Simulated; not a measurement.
# Zn_i in ZnP₂O₆ by LDA and PBEsol

A Zn interstitial, placed in a void with 4 neighbours (Zn_i) in ZnP₂O₆ (C2/c), in a supercell of 72 atoms, run with LDA and with PBEsol, both on PBEsol geometries, the first with 1 × 1 × 1 k-points, the second with 2 × 2 × 2 k-points. Chemical potentials are those of the pure elements in each functional. For Zn this is the Zn-rich limit, where the defect costs the least; other conditions shift all charge states alike. Each panel has its own valence edge at zero. The table lists the levels that lie inside the gap in both.

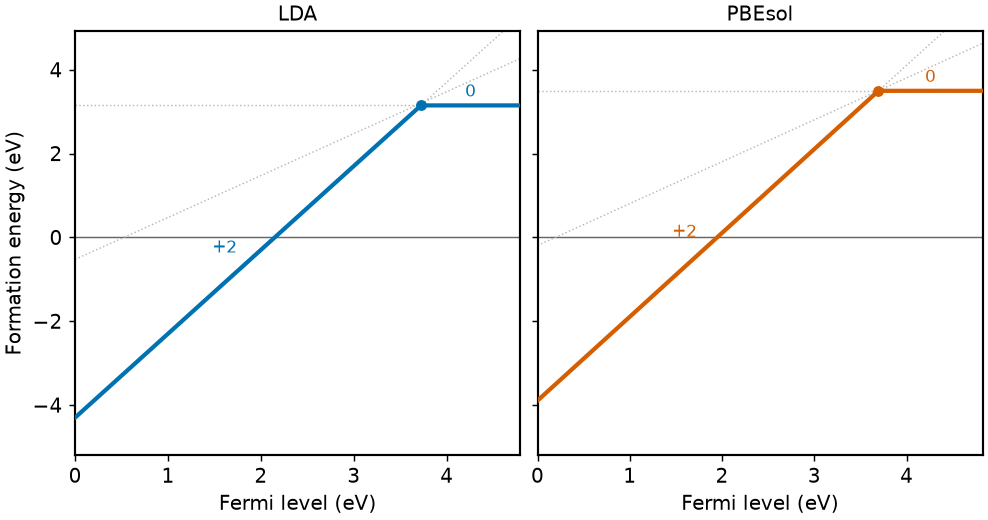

| level above the valence edge (eV) | LDA | PBEsol |
| --- | --- | --- |
| ε(+2/0) | 3.72 | 3.70 |
| gap | 4.79 | 4.82 |

The gap opens from 4.79 eV in LDA to 4.82 eV in PBEsol. Through the gap the lowest state goes +2 → 0 in both. ε(+2/0) moves down by 0.03 eV, counted from each one's valence edge. Under these conditions the neutral defect costs 3.15 eV in LDA and 3.50 eV in PBEsol. The k-points differ too, so differences of a tenth of an eV needn't come from the functional. Charge states from +2 to −1 were run. Charges whose carriers would sit in a band of the host aren't drawn. Only this site was run; in some charge states another one may be lower. Where a line runs below zero the crystal would take up the defect until the Fermi level has moved. Dotted lines continue the other charge states. The host's structure is taken as given; whether ZnP₂O₆ has it at room conditions isn't tested.

Values given without a source come from calculations.

Wall times in the study that this comes from, which may hold more runs than are used here, all on 4 threads of Intel Xeon Platinum 8259CL at 2.50GHz (Skylake/Cascade Lake), shared host:

| run | level | formula | atoms | charge | k-mesh | cutoff | runs | wall time |
| --- | --- | --- | --- | --- | --- | --- | --- | --- |
| relaxation of atoms | PBEsol, spin-polarised | Zn9P16O48 | 73 | -1 to +1 | 1×1×1 | 420 eV | 2 | 3.3 to 8 min each |
| relaxation of atoms | PBEsol | Zn9P16O48 | 73 | 0 to +2 | 1×1×1 | 420 eV | 2 | 1.9 to 3.8 min each |
| relaxation of atoms | PBEsol | ZnP2O6 | 36 | 0 | 1×1×2 | 420 eV | 1 | 9.3 s |
| SCF and bands | PBEsol | ZnP2O6 | 18 | 0 | 5×5×6 | 420 eV | 2 | 59 to 63 s each |
| SCF and fields at the nuclei, from a saved state | PBEsol, spin-polarised | Zn9P16O48 | 73 | -1 to +1 | 2×2×2 | 420 eV | 2 | 3.2 to 3.8 min each |
| SCF, from a saved state | PBEsol | Zn9P16O48 | 73 | 0 to +2 | 2×2×2 | 420 eV | 5 | 78 to 87 s each |
| SCF | PBEsol | ZnP2O6 | 36 | 0 | 2×2×4 | 420 eV | 1 | 23 s |
| place-levels (post-processing) | PBEsol | Zn9P16O48 | 73 | 0 | – | – | 1 | 0.79 s |
| SCF and fields at the nuclei | LDA, spin-polarised | Zn9P16O48 | 73 | -1 to +1 | 1×1×1 | 420 eV | 2 | 61 to 62 s each |
| SCF | LDA | Zn9P16O48 | 73 | 0 to +2 | 1×1×1 | 420 eV | 2 | 24 to 25 s each |
| SCF | LDA | ZnP2O6 | 36 | 0 | 1×1×2 | 420 eV | 1 | 6 s |
| SCF and bands | LDA | ZnP2O6 | 18 | 0 | 5×5×6 | 420 eV | 1 | 57 s |
| place-levels (post-processing) | LDA | Zn9P16O48 | 73 | 0 | – | – | 1 | 0.49 s |

Each time is that of one step. Some steps read the files of earlier runs, which need not all be listed here.
